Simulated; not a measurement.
# The valence band of CeO2 as photoemission sees it, part 3 of 4

What would valence photoemission of CeO2 look like, and what sets its shape?

What experiments report for this system:
- Band energy, valence band edge position from XPS valence band spectrum, before conversion to hydrogen electrode scale: 2.75 eV (XPS valence band spectrum; pure sol-gel CeO2 powder; XPS valence band edge of a sol-gel powder; depends on energy reference and Fermi level position; paper converts it to 2.61 eV versus SHE). “Investigation on the Structural and Photocatalytic Performance of Oxygen-Vacancy-Enriched SnO2-CeO2 Heterostructures”, 2023, pmc:10607804.
- Spin–orbit splitting, Ce3+ 4f 2F5/2 to 2F7/2 electronic transition: 2127 cm⁻¹ (infrared absorption; Ce3+ in reduced ceria, literature band position; literature value from the introduction; Ce3+ defects in reduced ceria, so the transition includes crystal-field effects, not pure spin-orbit splitting). Quoted in “MOF-Derived CeO2 and CeZrOx Solid Solutions: Exploring Ce Reduction through FTIR and NEXAFS Spectroscopy”, 2023, pmc:9865843.
- Band energy, valence band maximum relative to vacuum level: -8.74 eV (UPS, He I 21.2 eV; synthesised powder; UPS cutoff and edge extrapolation on powder; depends on surface condition and dipole). “Observation of Fast Low‐Temperature Oxygen Ion Conduction in CeO2/β"‐Al2O3 Heterostructure”, 2024, pmc:11425223.

DFT, PBE, plane-wave PAW, default files, scalar-relativistic (the session's first sound run).

So far, gap on the path (eV): step 2 (the base run, PBE) 1.98; step 3 (with spin–orbit coupling, PBE spin-orbit) 1.90.

In doubt: the elements are of a kind flagged for part-filled d or f shells, though by formal charges that shell is empty here, so the flag may not apply; the elements are of a kind flagged for part-filled d or f shells, though by formal charges that shell is empty here, so the flag may not apply.

### 4. With a Hubbard U

This step: DFT, PBE+U, plane-wave PAW, default files, scalar-relativistic.

Semilocal functionals spread d and f electrons too much; a Hubbard U localises them.

File input.yaml:

```yaml
crystal:
  lattice:
    - [0.0, 2.70365, 2.70365]
    - [2.70365, 0.0, 2.70365]
    - [2.70365, 2.70365, 0.0]
  atoms:
    - { symbol: Ce, position: [0.0, 0.0, 0.0], spin: 1.0 }
    - { symbol: O, position: [0.75, 0.75, 0.75] }
    - { symbol: O, position: [0.25, 0.25, 0.25] }
magnetization:
  spin_polarized: true
kpoints:
  mp_grid: { grid: [8, 8, 8] }
  band_path:
    path:
      - [[0.0, 0.0, 0.0], [0.5, 0.0, 0.5], [0.625, 0.25, 0.625]]
      - [[0.375, 0.375, 0.75], [0.0, 0.0, 0.0], [0.5, 0.5, 0.5], [0.5, 0.25, 0.75], [0.5, 0.0, 0.5]]
    npoints: 15
scf:
  occupations: { method: fermi_dirac, width: 0.02 }
  n_extra_bands: 10
hamiltonian:
  xc: pbe
  pseudopotentials: { kind: paw }
  hubbard: [{ species: Ce, l: f, u_eff: 5 }]
output:
  forces: true
  stress: true
  dos:
    projected: true
    de: 0.05
    e_range: [-36, 12]
    nscf_kmesh: { grid: [14, 14, 14] }
  fatbands: true
```

Run with:

```
dft run input.yaml --threads 2 --pin off --max-ram 4096MiB --backend cpu --events-out ev --progress --plain --runs-dir out
```

Numbers of over 12 decimals in the logs are rounded to 6 here.

Output:

```text
[...]
O: projections on atomic orbitals take those of the free atom [He] 2s2 2p4, of charge +0.00 (hamiltonian.pseudopotentials.projection_atoms); the dataset's partial waves leave at most 1.9e-8 of an orbital's norm unspanned inside its sphere
[...]
Crystal: 3 atoms, lattice volume = 39.526 Å³
Basis set: ecut = 420 eV, 749 PW (Γ), exchange–correlation on 54×54×54 points (8 copies of the dense FFT grid, shifted against one another)
Bands: 26, of which v1, the nominal top of the filled ones, is band 12 counted from 1 (11 counted from 0)
Symmetry: 48 space group operations
[...]
k-points: 29 of 512
[...]
SCF iter   1: F=—  HF=-7714.491076 eV  |F-HF|=—  |Δ(HF+E_count)|=         —  Δρ=1.00e-1 (↑6.57e-2 ↓1.00e-1)  dr2=3.79e0  dr2_m=3.58e-1  M=0.090 μB ∫|m|=0.871 μB  β_m=0.30  ethr=3.10e-3  ⟨swp⟩=5.6  Hψ=6069  notcnv=0  defer=63
[...]
spin=Collinear: Kerker preconditioning applied to the charge; magnetization (m = ρ↑ − ρ↓) channel mixes plain (no charge-response kernel on spin).
SCF iter   2: F=—  HF=-7713.426236 eV  |F-HF|=—  |Δ(HF+E_count)|=    1.06e0  Δρ=7.35e-2 (↑4.32e-2 ↓7.35e-2)  dr2=1.68e0  dr2_m=2.20e-1  M=0.064 μB ∫|m|=1.025 μB  β_m=0.57  ethr=3.10e-3  ⟨swp⟩=2.9  Hψ=3132  notcnv=0  defer=1
[...]
SCF iter  16: F=—  HF=-7713.829440 eV  |F-HF|=—  |Δ(HF+E_count)|=   1.47e-4  Δρ=1.23e-3 (↑2.83e-4 ↓1.23e-3)  dr2=4.26e-4  dr2_m=2.06e-4  M=0.000 μB ∫|m|=0.021 μB  β_m=0.81  ethr=3.55e-8  ⟨swp⟩=3.2  Hψ=3992  notcnv=0
Bands: 22, of which v1, the nominal top of the filled ones, is band 12 counted from 1 (11 counted from 0)
[...]
SCF iter   1: F=—  HF=-7713.841795 eV  |F-HF|=—  |Δ(HF+E_count)|=         —  Δρ=3.88e-3 (↑2.58e-3 ↓3.88e-3)  dr2=1.88e-2  dr2_m=1.62e-4  M=0.000 μB ∫|m|=0.025 μB  ethr=4.17e-6  ⟨swp⟩=9.0  Hψ=8069  notcnv=0  defer=76
iteration 1: the SCF starts in the orbital order of the open f shells that the search before it chose, by its bands or by converging an SCF in each of two, with that order's moments; no other order was found more than 0.2 meV higher (one found slightly lower counts as degenerate)
[...]
SCF iter   2: F=—  HF=-7713.882314 eV  |F-HF|=—  |Δ(HF+E_count)|=   4.05e-2  Δρ=1.22e-2 (↑1.22e-2 ↓1.15e-2)  dr2=2.48e-1  dr2_m=8.50e-5  M=0.000 μB ∫|m|=0.009 μB  β_m=0.30  ethr=4.17e-6  ⟨swp⟩=3.1  Hψ=4128  notcnv=0
[...]
SCF iter  10: F=-7713.841464 eV  HF=-7713.841464 eV  |F-HF|=9.29e-9  |Δ(HF+E_count)|=   4.30e-8  Δρ=2.38e-6 (↑2.38e-6 ↓2.17e-6)  dr2=9.52e-9  dr2_m=5.60e-12  M=0.000 μB ∫|m|=0.000 μB  ethr=4.17e-10  ⟨swp⟩=4.3  Hψ=4394  notcnv=0
SCF 1 converged in 10 iterations: F = -7713.841464 eV  dr2 = 9.52e-9
[...]
SCF converged after 26 iterations (16 of them in the search for the orbital order of the open f shells)
Magnetization: 0.0000 μB (12.0000 up, 12.0000 down)
Absolute magnetization: 0.0000 μB (∫|ρ↑−ρ↓|, with the PAW one-centre terms)
[...]
Per-site moments (μB) at R_I (Å): [(1.4033813103828518e-6, 0.965840), (-9.799197404256677e-7, 0.965840), (-9.799197404352896e-7, 0.965840)]
Free energy (F): -7713.841464 eV
[...]
Internal energy: -7713.841464 eV  (E = F + TS)
E sigma→0 (E₀):  -7713.841464 eV
Fermi energy:    12.779947 eV
[...]
--- Stress (GPa, compression-positive) ---
        6.985710       0.000000      -0.000000
        0.000000       6.985710       0.000000
       -0.000000       0.000000       6.985710
  P = ⅓ Tr σ = 6.9857 GPa (69.857 kbar)
--- Band table (eV; the first three rows and the last of 58) ---
  k-point 0 ↑: bands = [... 8 lower, 7.5037, 11.1127, 11.1127, 11.1127, 14.0633, 14.4107, 14.4107, 14.4107, ... 6 higher]
  k-point 1 ↑: bands = [... 8 lower, 7.9110, 10.9330, 11.0161, 11.0161, 14.0821, 14.3920, 14.3920, 14.4118, ... 6 higher]
  k-point 2 ↑: bands = [... 8 lower, 8.8785, 10.5952, 10.8486, 10.8486, 14.1344, 14.3247, 14.3247, 14.4145, ... 6 higher]
  k-point 28 ↓: bands = [... 8 lower, 10.4424, 10.4424, 10.7889, 10.9104, 14.0716, 14.2115, 14.2115, 14.4327, ... 6 higher]
Occupation matrices written to <dir>
```

The job ended after 28 s (2 threads of Arm Neoverse V2, shared host; peak memory 0.4 GiB).

Numbers from this step:

- free energy: -7713.8415 eV
- Fermi energy: 12.78 eV
- symmetry operations: 48
- pressure: 6.986 GPa
- gap on the k-mesh: 2.404 eV
- share of occupied states in no projected shell: 0.002 of the occupied states in the window
- gap on the path: 2.404 eV
- least direct gap on the path: 2.546 eV
- valence top on path: 0 eV

The electronic bands at the labelled points (eV, zero at the valence-band maximum; # counts the bands kept):

```tsv
point	up #3	up #4	up #5	up #6	down #3	down #4	down #5	down #6
Γ	-4.08	-0.47	-0.47	-0.47	-4.08	-0.47	-0.47	-0.47
X	-1.26	-0.92	-0.92	-0.55	-1.26	-0.92	-0.92	-0.55
U	-1.53	-1.38	-0.70	-0.41	-1.53	-1.38	-0.70	-0.41
jump to K	-1.53	-1.38	-0.70	-0.41	-1.53	-1.38	-0.70	-0.41
Γ	-4.08	-0.47	-0.47	-0.47	-4.08	-0.47	-0.47	-0.47
L	-1.36	-1.31	-0.74	-0.74	-1.36	-1.31	-0.74	-0.74
W	-1.14	-1.14	-0.79	-0.67	-1.14	-1.14	-0.79	-0.67
X	-1.26	-0.92	-0.92	-0.55	-1.26	-0.92	-0.92	-0.55
```

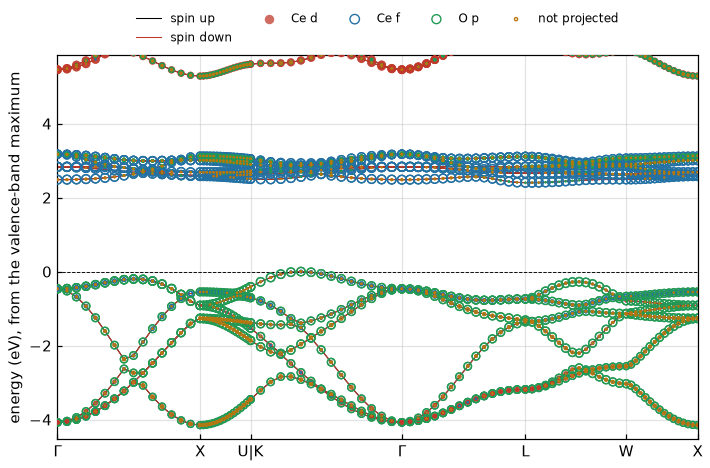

Electronic bands along the path; the two colours are the two spins; dots are coloured as in the legend, and their area grows with the weight.

The two runs compared:

```tsv
quantity	this run	base run	difference
gap on the path (eV)	2.404	1.9828	0.421
least direct gap on the path (eV)	2.5463	2.071	0.475
gap on the k-mesh (eV)	2.4040	1.9918	0.412
```

One result that differs is the least direct gap on the path, 2.55 eV against 2.07 eV.

No moment survives the cycle: this start ends non-magnetic.

### 5. With RPBE

This step: DFT, RPBE, plane-wave PAW, default files, scalar-relativistic.

The run is repeated with RPBE on the same cell, to see how much the levels hang on the functional.

input.yaml, as its differences from that of step 4:

```diff
@@ -22,5 +22,4 @@
 hamiltonian:
-  xc: pbe
+  xc: rpbe
   pseudopotentials: { kind: paw }
-  hubbard: [{ species: Ce, l: f, u_eff: 5 }]
 output:
```

Output:

```text
[...]
Crystal: 3 atoms, lattice volume = 39.526 Å³
Basis set: ecut = 420 eV, 749 PW (Γ), exchange–correlation on 54×54×54 points (8 copies of the dense FFT grid, shifted against one another)
Bands: 22, of which v1, the nominal top of the filled ones, is band 12 counted from 1 (11 counted from 0)
Symmetry: 48 space group operations
[...]
k-points: 29 of 512
[...]
Starting moments: Σ|m| = 1 μB on 1 of 3 sites
[...]
SCF iter   1: F=—  HF=-7730.342658 eV  |F-HF|=—  |Δ(HF+E_count)|=         —  Δρ=1.03e-1 (↑1.03e-1 ↓8.87e-2)  dr2=5.46e0  dr2_m=5.51e-1  M=0.000 μB ∫|m|=0.050 μB  β_m=0.30  ethr=3.10e-3  ⟨swp⟩=6.0  Hψ=5655  notcnv=0
[...]
SCF iter  11: F=-7728.908368 eV  HF=-7728.908368 eV  |F-HF|=7.77e-9  |Δ(HF+E_count)|=   1.98e-8  Δρ=2.15e-6 (↑1.91e-6 ↓2.15e-6)  dr2=7.94e-9  dr2_m=8.16e-12  M=0.000 μB ∫|m|=0.000 μB  ethr=2.01e-11  ⟨swp⟩=7.9  Hψ=6341  notcnv=0
SCF 1 converged in 11 iterations: F = -7728.908368 eV  dr2 = 7.94e-9
[...]
SCF converged after 11 iterations
Magnetization: 0.0000 μB (12.0000 up, 12.0000 down)
Absolute magnetization: 0.0000 μB (∫|ρ↑−ρ↓|, with the PAW one-centre terms)
[...]
Per-site moments (μB) at R_I (Å): [(-9.512994022480836e-7, 0.965840), (9.389671114090095e-7, 0.965840), (9.389671114412225e-7, 0.965840)]
Free energy (F): -7728.908368 eV
[...]
Internal energy: -7728.908368 eV  (E = F + TS)
E sigma→0 (E₀):  -7728.908368 eV
Fermi energy:    12.371707 eV
[...]
--- Stress (GPa, compression-positive) ---
        9.854014      -0.000000       0.000000
       -0.000000       9.854014       0.000000
        0.000000       0.000000       9.854014
  P = ⅓ Tr σ = 9.8540 GPa (98.540 kbar)
--- Band table (eV; the first three rows and the last of 58) ---
  k-point 0 ↑: bands = [... 8 lower, 7.4914, 10.7608, 10.7608, 10.7608, 13.7022, 13.7022, 13.7022, 13.9500, ... 6 higher]
  k-point 1 ↑: bands = [... 8 lower, 7.8861, 10.6260, 10.7047, 10.7047, 13.6869, 13.6869, 13.7036, 13.9700, ... 6 higher]
  k-point 2 ↑: bands = [... 8 lower, 8.8196, 10.3820, 10.6004, 10.6004, 13.6351, 13.6351, 13.7070, 13.8785, ... 6 higher]
  k-point 28 ↓: bands = [... 8 lower, 10.3123, 10.3123, 10.6295, 10.6878, 13.4462, 13.5632, 13.5632, 13.8129, ... 6 higher]
```

The job ended after 6.8 s (2 threads; peak memory 0.36 GiB).

Numbers from this step:

```
free energy                                    : -7728.9084 eV
Fermi energy                                   : 12.37 eV
pressure                                       : 9.854 GPa
gap on the k-mesh                              : 2.006 eV
share of occupied states in no projected shell : 0.0017 of the occupied states in the window
gap on the path                                : 1.997 eV
least direct gap on the path                   : 2.082 eV
valence top on path                            : 0.0087 eV
```

The electronic bands at the labelled points (eV, zero at the valence-band maximum; # counts the bands kept):

```tsv
point	up #4	up #5	up #6	up #7	down #4	down #5	down #6	down #7
Γ	-3.88	-0.61	-0.61	-0.61	-3.88	-0.61	-0.61	-0.61
X	-1.18	-0.81	-0.81	-0.63	-1.18	-0.81	-0.81	-0.63
U	-1.43	-1.28	-0.77	-0.32	-1.43	-1.28	-0.77	-0.32
jump to K	-1.43	-1.28	-0.77	-0.32	-1.43	-1.28	-0.77	-0.32
Γ	-3.88	-0.61	-0.61	-0.61	-3.88	-0.61	-0.61	-0.61
L	-1.26	-1.20	-0.80	-0.80	-1.26	-1.20	-0.80	-0.80
W	-1.06	-1.06	-0.74	-0.69	-1.06	-1.06	-0.74	-0.69
X	-1.18	-0.81	-0.81	-0.63	-1.18	-0.81	-0.81	-0.63
```

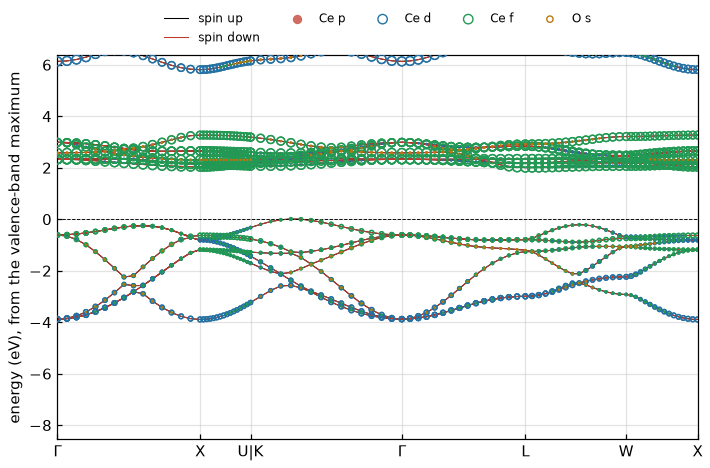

Electronic bands along the path; the two colours are the two spins; dots are coloured as in the legend, and their area grows with the weight.

Side by side:

```tsv
quantity	this run	base run	difference
gap on the path (eV)	1.9968	1.9828	0.0140
least direct gap on the path (eV)	2.0815	2.071	0.0105
gap on the k-mesh (eV)	2.0055	1.9918	0.0137
```

At this level the gap is 2.00 eV on the path. The starting moments have collapsed: the run ends non-magnetic.

### 6. With LDA

This step: DFT, LDA, plane-wave PAW, default files, scalar-relativistic.

The run is repeated with LDA on the same cell, to see how much the levels hang on the functional.

input.yaml, as its differences from that of step 5:

```diff
@@ -22,3 +22,3 @@
 hamiltonian:
-  xc: rpbe
+  xc: lda
   pseudopotentials: { kind: paw }
```

Output:

```text
[...]
Crystal: 3 atoms, lattice volume = 39.526 Å³
Basis set: ecut = 420 eV, 749 PW (Γ)
Bands: 22, of which v1, the nominal top of the filled ones, is band 12 counted from 1 (11 counted from 0)
Symmetry: 48 space group operations
[...]
k-points: 29 of 512
[...]
Starting moments: Σ|m| = 1 μB on 1 of 3 sites
[...]
SCF iter   1: F=—  HF=-7515.303782 eV  |F-HF|=—  |Δ(HF+E_count)|=         —  Δρ=9.92e-2 (↑9.92e-2 ↓8.65e-2)  dr2=4.60e0  dr2_m=5.64e-1  M=0.000 μB ∫|m|=0.037 μB  β_m=0.30  ethr=3.10e-3  ⟨swp⟩=6.0  Hψ=5697  notcnv=0
[...]
SCF iter  11: F=-7513.657257 eV  HF=-7513.657257 eV  |F-HF|=7.90e-10  |Δ(HF+E_count)|=   9.87e-9  Δρ=7.09e-7 (↑7.03e-7 ↓7.09e-7)  dr2=8.17e-10  dr2_m=4.68e-14  M=0.000 μB ∫|m|=0.000 μB  ethr=1.10e-10  ⟨swp⟩=1.4  Hψ=3501  notcnv=0
SCF 1 converged in 11 iterations: F = -7513.657257 eV  dr2 = 8.17e-10
[...]
SCF converged after 11 iterations
Magnetization: 0.0000 μB (12.0000 up, 12.0000 down)
Absolute magnetization: 0.0000 μB (∫|ρ↑−ρ↓|, with the PAW one-centre terms)
[...]
Per-site moments (μB) at R_I (Å): [(5.193678076874719e-8, 0.965840), (-2.3200043825389495e-8, 0.965840), (-2.320004386698921e-8, 0.965840)]
Free energy (F): -7513.657257 eV
[...]
Internal energy: -7513.657257 eV  (E = F + TS)
E sigma→0 (E₀):  -7513.657257 eV
Fermi energy:    11.841369 eV
[...]
--- Stress (GPa, compression-positive) ---
       -5.273681       0.000000       0.000000
        0.000000      -5.273681      -0.000000
        0.000000      -0.000000      -5.273681
  P = ⅓ Tr σ = -5.2737 GPa (-52.737 kbar)
--- Band table (eV; the first three rows and the last of 58) ---
  k-point 0 ↑: bands = [... 8 lower, 6.9230, 10.2291, 10.2291, 10.2291, 13.1392, 13.1392, 13.1392, 13.4281, ... 6 higher]
  k-point 1 ↑: bands = [... 8 lower, 7.3265, 10.0819, 10.1698, 10.1698, 13.1236, 13.1236, 13.1406, 13.4472, ... 6 higher]
  k-point 2 ↑: bands = [... 8 lower, 8.2721, 9.8251, 10.0625, 10.0625, 13.0750, 13.0750, 13.1441, 13.3419, ... 6 higher]
  k-point 28 ↓: bands = [... 8 lower, 9.7867, 9.7867, 10.1163, 10.1759, 12.8961, 13.0205, 13.0205, 13.2592, ... 6 higher]
```

Wall time 6.6 s (2 threads); peak memory 0.36 GiB; 13 s of CPU time.

Numbers from this step:

- free energy: -7513.6573 eV
- Fermi energy: 11.84 eV
- pressure: -5.274 GPa
- gap on the k-mesh: 1.952 eV
- gap on the path: 1.942 eV
- least direct gap on the path: 2.031 eV
- valence top on path: 0.0101 eV

The electronic bands at the labelled points (eV, zero at the valence-band maximum; # counts the bands kept):

```tsv
point	up #4	up #5	up #6	up #7	down #4	down #5	down #6	down #7
Γ	-3.94	-0.64	-0.64	-0.64	-3.94	-0.64	-0.64	-0.64
X	-1.21	-0.82	-0.82	-0.64	-1.21	-0.82	-0.82	-0.64
U	-1.46	-1.31	-0.78	-0.33	-1.46	-1.31	-0.78	-0.33
jump to K	-1.46	-1.31	-0.78	-0.33	-1.46	-1.31	-0.78	-0.33
Γ	-3.94	-0.64	-0.64	-0.64	-3.94	-0.64	-0.64	-0.64
L	-1.30	-1.25	-0.81	-0.81	-1.30	-1.25	-0.81	-0.81
W	-1.08	-1.08	-0.75	-0.69	-1.08	-1.08	-0.75	-0.69
X	-1.21	-0.82	-0.82	-0.64	-1.21	-0.82	-0.82	-0.64
```

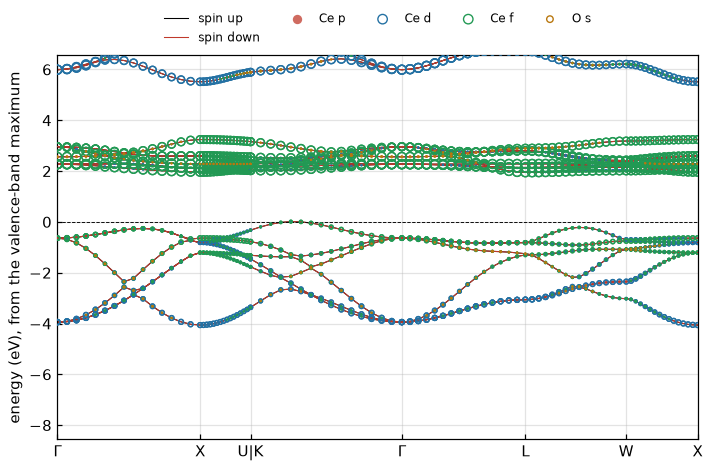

Electronic bands along the path; the two colours are the two spins; dots are coloured as in the legend, and their area grows with the weight.

The DOS has structure finer than the step of the table below, so its rows give means over 2.5 eV, whole bins alone (the curve runs from -33.9 to 6.34 eV). Peaks (eV: height): total -32.16: 9.69, -0.86: 5.77, 2.24: 27.2, 2.54: 16.4; O 2p -2.96: 3.21, -2.16: 3.26, -0.86: 4.47, -0.26: 4.84; Ce 5d -2.96: 1.10, 6.14: 3.36; Ce 5p -18.16: 1.65, -14.86: 4.39, -12.26: 1.37; Ce 4f 2.24: 26.6, 2.54: 14.6.

DOS against E, zero at the valence-band maximum; means over each step; 7 of 9 lines; values in states/eV/cell:

```tsv
E (eV)	total	O 2p	Ce 5d	Ce 5p	Ce 4f	O 2s	Ce 6p
-32.5	0.800	0.0217	0.0182	1.1e-4	1.6e-4	0.00469	0
-30.0	0	0	0	0	0	0	0
-27.5	0	0	0	0	0	0	0
-25.0	0	0	0	0	0	0	0
-22.5	0	0	0	0	0	0	0
-20.0	1.3e-4	0	0	5.6e-5	0	6.6e-5	0
-17.5	1.37	0.0261	0.114	0.508	0.00407	0.650	0
-15.0	1.54	0.0713	0.0498	1.14	0.00436	0.267	0
-12.5	1.09	0.0294	0.0364	0.609	0.00465	0.398	0
-10.0	0.00109	0	0	5.9e-4	0	4.8e-4	0
-7.5	0	0	0	0	0	0	0
-5.0	0.0475	0.0310	0.0140	0	2.1e-4	7.3e-5	2.0e-4
-2.5	2.75	2.00	0.472	0	0.125	0.0187	0.0701
0.0	2.00	1.60	0.0692	0	0.264	0.00347	0.0527
2.5	5.60	0.339	0.0399	0	5.17	0.0193	0.00748
5.0	0.465	0.101	0.339	0	0.00796	0.00410	7.7e-4
```

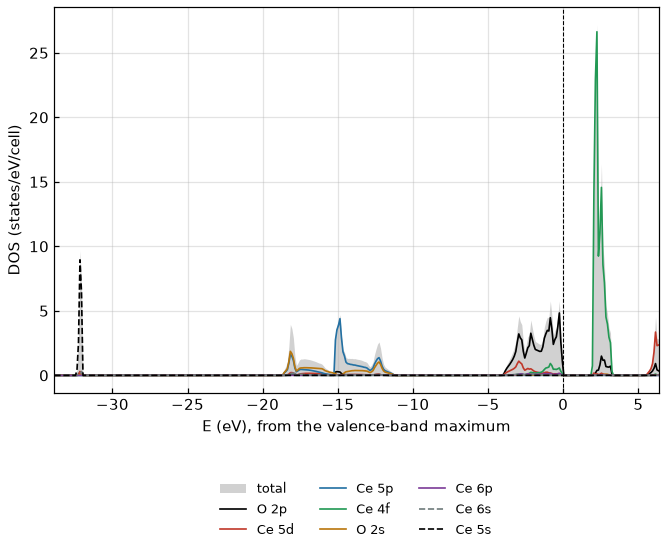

DOS against E.

The two runs compared:

```tsv
quantity	this run	base run	difference
gap on the path (eV)	1.9417	1.9828	-0.0411
least direct gap on the path (eV)	2.0313	2.071	-0.0397
gap on the k-mesh (eV)	1.9518	1.9918	-0.0400
```

The two runs differ clearly in the gap on the path: 1.94 eV against 1.98 eV.

At this level the gap is 1.94 eV on the path.

(Part 3 of 4 ends here.)

[Logs are printed without paths, hosts, clocks, repeated set-up lines and the standing remarks that a program may print on its own settings, such as how far it seeks lower states.]

[Hosts, paths, dates, database ids (printed as entryN), source tags and the programs' standing remarks are cut or masked in the printed files.]

[Maps of the electrostatic potential energy from the program leave out the sawtooth potential of an applied field or a dipole correction, so their vacuum need not be flat; work functions include it.]

[Peak lists hold at most the 14 tallest peaks of each spectrum; further lines can be left out.]
